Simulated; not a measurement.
# Bands of GaS along high-symmetry lines

A single layer of GaS with an oblique cell, 4.6 Å from its lowest to its highest nuclei, with a = 6.285 Å and b = 3.629 Å in the plane at 30.0°. The bands below were computed with PBE (a plane-wave cutoff of 420 eV and 14 × 14 × 1 k-points). Zero is the top of the valence band.

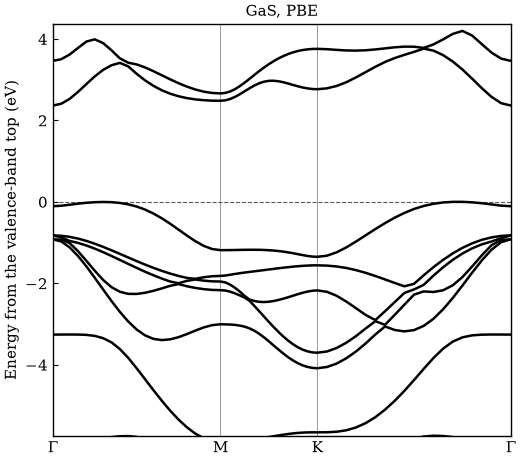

On the lines shown, the highest filled state is between Γ and K (about 30 % of the way from Γ), the lowest empty one at Γ. That makes an indirect gap of 2.37 eV. Vertical transitions start at 2.47 eV, at Γ. Another maximum, between Γ and M (about 30 % of the way from Γ), lies only 3 meV lower. PBE as a rule gives too small a gap, so the measured one is probably larger.

```
point  highest filled (eV)  lowest empty (eV)  difference (eV)
    Γ                −0.11               2.37             2.47
    M                −1.19               2.48             3.67
    K                −1.35               2.77             4.12
```

Measured cost: 6.5 s on 4 threads of Arm Neoverse V2, shared host (SCF and bands, PBE, GaS, 4 atoms, k-mesh 14×14×1, cutoff 420 eV).
